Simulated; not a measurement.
# CaTiO3 (I4/mcm): the dielectric response by several routes, part 2 of 2

How strongly does CaTiO3 (I4/mcm) screen? Routes: perturbation theory, a sum over states and the RPA step of G0W0.

Linear response on LDA, plane waves, PAW. Known limits of the many-body steps: not at the basis limit.

So far. Step 2 (Response to a homogeneous field): One over ε∞ averages 0.16, under the quarter of exact exchange in PBE0, which by this rule of thumb may open the gap too far. Step 3 (Independent-particle spectrum): The sum gives ε∞ = 6.59 and 6.63 without local fields.

## 3. Independent-particle spectrum (continued)

Level of this step: independent-particle optics on LDA, plane waves, PAW.

Independent particles, no local fields, Gaussian width 0.2 eV. Table of ε₁ by photon energy:

| photon energy (eV) | xx=yy | zz |
| --- | --- | --- |
| 0 | 6.53 | 6.58 |
| 1 | 6.80 | 6.86 |
| 2 | 8.16 | 8.26 |
| 3 | 9.28 | 9.39 |
| 4 | 7.78 | 7.82 |
| 5 | 2.01 | 2.78 |
| 6 | 3.52 | 3.59 |
| 7 | 1.42 | 1.33 |
| 8 | -0.725 | -0.874 |
| 9 | 0.0415 | -0.0274 |
| 10 | -0.757 | -0.595 |
| 11 | -0.402 | -0.460 |
| 12 | 0.368 | 0.302 |
| 13 | 0.456 | 0.281 |
| 14 | 0.864 | 0.812 |
| 15 | 1.37 | 1.42 |
| 16 | 1.43 | 1.38 |
| 17 | 1.12 | 1.22 |
| 18 | 1.59 | 1.54 |
| 19 | 1.28 | 1.24 |
| 20 | 0.201 | 0.165 |
| 21 | 0.224 | 0.336 |
| 22 | 0.791 | 0.817 |
| 23 | 0.947 | 0.864 |
| 24 | 0.978 | 1.04 |
| 25 | 1.67 | 1.61 |

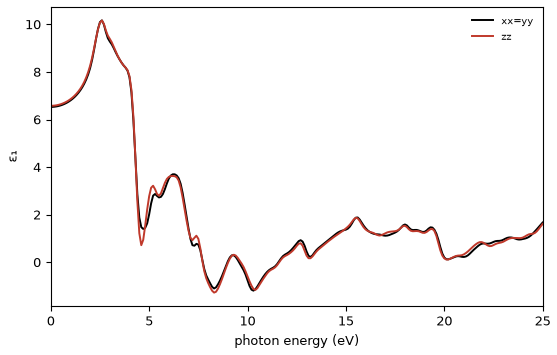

ε₁ against photon energy.

## 4. RPA screening from the G0W0 run

G0W0 replaces the xc potential by the self-energy, built once from these orbitals. Only a window of levels is corrected, while the sums run over the empty bands that the input names.

This step: G0W0 on LDA, plane waves, PAW.

Input file input.yaml:

```yaml
crystal:
  lattice:
    - [-2.7492, 2.7492, 3.8914]
    - [2.7492, -2.7492, 3.8914]
    - [2.7492, 2.7492, -3.8914]
  atoms:
    - { symbol: Ca, position: [0.75, 0.25, 0.5] }
    - { symbol: Ca, position: [0.25, 0.75, 0.5] }
    - { symbol: Ti, position: [0.0, 0.0, 0.0] }
    - { symbol: Ti, position: [0.5, 0.5, 0.0] }
    - { symbol: O, position: [0.25, 0.25, 0.0] }
    - { symbol: O, position: [0.75, 0.75, 0.0] }
    - { symbol: O, position: [0.7284, 0.2284, 0.9568] }
    - { symbol: O, position: [0.2284, 0.2716, 0.5] }
    - { symbol: O, position: [0.2716, 0.7716, 0.0432] }
    - { symbol: O, position: [0.7716, 0.7284, 0.5] }
kpoints:
  mp_grid: { grid: [4, 4, 4] }
hamiltonian:
  xc: lda
scf:
  occupations: { method: fixed }
gw:
  n_empty_bands: 755
  ecut_chi: 200.0
  qp_bands: [v3, c3]
  qp_kpoints: band_edges
  screening: { model: contour_deformation }
```

Started as:

```
> dft run input.yaml --threads 3 --pin off --max-ram 64512MiB --backend cuda --events-out ev --progress --plain --runs-dir out --devices 1 --max-vram 24GiB  # rebuilt from the run's record
```

Numbers of over 12 decimals in the logs are rounded to 6 here.

Output:

```text
GPUs: using 1 of 1 available (devices: 1).
[...]
GPU FFT provider: cuFFT
GPU libraries: cuBLAS 13.8.2, cuFFT 12.4.0, cuSOLVER 12.3.4
Crystal: 10 atoms, lattice volume = 117.646 Å³
Basis set: ecut = 420 eV, 2277 PW (Γ)
Bands: 50, of which v1, the nominal top of the filled ones, is band 40 counted from 1 (39 counted from 0)
Symmetry: 16 space group operations
[...]
k-points: 13 of 64
[...]
1    39      7.9704   -25.9940     4.2017   -21.3735  0.7185     7.5481     7.5516  root
[...]
12    40      8.4661   -25.6536     4.3540   -20.8938  0.7101     8.0568     8.0603  root
    12    41     10.6200   -13.0016    -6.9913   -21.3685  0.7279    12.0393    11.9956  root
    12    42     12.2822   -14.8371    -7.3094   -23.4230  0.6880    13.6128    13.5587  root
    12    43     12.2822   -14.8371    -7.3094   -23.4230  0.6880    13.6128    13.5587  root
[key lines of the parts left out:]
SCF converged after 8 iterations
Free energy (F): -11794.417908 eV
Fermi energy:    8.580790 eV
```

The job ended after 28 s (1 × NVIDIA H100 80GB HBM3 (shared by 3 runs) with 3 threads of AMD EPYC 7R13 (Zen 3), shared host; peak memory 2.7 GiB; 53 s of CPU time).

This step gave:

- bands summed: 795
- RPA ε∞ on this mesh (eigenvalues): 6.391, 6.391, 6.426
- plane waves in the screening matrix: 749
- G0W0 gap on the mesh: 3.604 eV
- k of the valence top: 0, 0, 0
- k of the conduction bottom: 0, 0, 0
- starting gap on the mesh: 1.860 eV
- least direct G0W0 gap on the computed points: 3.604 eV

The gap on the mesh goes from 1.86 eV to 3.60 eV, a correction of +1.74 eV. Between the two edge states, bare exchange in place of the xc potential would open the gap by 12.63 eV, and correlation takes back 10.89 eV.

Mean over the mesh in bins of 0.25 1/Å. Table of static inverse dielectric function, diagonal by length of q+G:

| length of q+G (Å⁻¹) | static inverse dielectric function, diagonal |
| --- | --- |
| 0.35 | 0.191 |
| 0.70 | 0.266 |
| 0.96 | 0.332 |
| 1.50 | 0.477 |
| 2.02 | 0.603 |
| 2.26 | 0.651 |
| 2.74 | 0.734 |
| 3.25 | 0.800 |
| 3.50 | 0.824 |
| 4.00 | 0.863 |
| 4.26 | 0.879 |
| 4.75 | 0.906 |
| 5.25 | 0.927 |
| 5.50 | 0.937 |
| 6.00 | 0.953 |
| 6.51 | 0.965 |
| 6.75 | 0.970 |
| 7.18 | 0.978 |

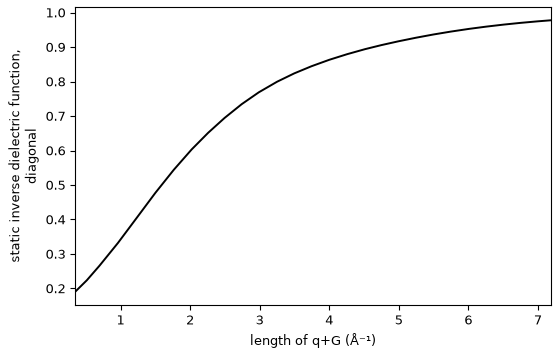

Static inverse dielectric function, diagonal against length of q+G.

## 5. The values together

Times are wall times on 1 × NVIDIA H100 80GB HBM3 (shared by 3 runs) with 3 threads of AMD EPYC 7R13 (Zen 3), shared host, good to a factor of about two.

| method | mesh | ε∞, low | middle | high | mean | time |
| --- | --- | --- | --- | --- | --- | --- |
| perturbation theory (local fields and xc kernel) | 6×6×6 (response on 216 points) | 6.39 | 6.39 | 6.44 | 6.41 | 36 s |
| sum over states (no local fields) | 6×6×6 | 6.59 | 6.59 | 6.63 | 6.60 | 24 s |
| RPA with local fields, on the GW mesh | 4×4×4 | 6.39 | 6.39 | 6.43 | 6.40 | 28 s |

## 6. Outcome

* perturbation theory (local fields and xc kernel): 6.39, 6.39, 6.44
* sum over states (no local fields): 6.59, 6.59, 6.63
* RPA with local fields, on the GW mesh: 6.39, 6.39, 6.43

What this shows: Mean Born effective charge: Ca1 2.56, Ti3 7.28, O5 -3.28, O7 -3.28 e. Distinct peaks of the ε₂ (xx=yy) stand at 4.3, 6.9 and 19.7 eV; the one at 4.3 eV is strongest. The most distinct maxima of the loss function (xx=yy) lie at 11.6, 13.3 and 21.3 eV, the highest at 11.6 eV. The sum without local fields gives 6.60 in the mean against 6.41 by perturbation theory; local fields lower ε∞ and the xc kernel gives part of it back, though the sum also carries the error of its own mesh. The RPA values on the 4×4×4 mesh average 1.00 times those of perturbation theory (means 6.40 and 6.41). Without the xc kernel RPA should lie a little lower; here the means agree. LDA usually puts the gap too low, which tends to raise ε∞. Ions are clamped, so the lattice part of the static constant is not in these numbers.

[Paths, hosts, dates, memory and timing lines, banners, echoed tables and standing remarks are left out of the program output.]

[Logs are printed without paths, hosts, clocks, repeated set-up lines and the standing remarks that a program may print on its own settings, such as how far it seeks lower states.]

[Runs of the session that timed out or met a known fault of the program may be left out.]

[Cells called generated may have been cut or substituted from an entry of the Crystallography Open Database or the Materials Project.]

[Hosts, paths, dates, database ids (printed as entryN), source tags and the programs' standing remarks are cut or masked in the printed files.]
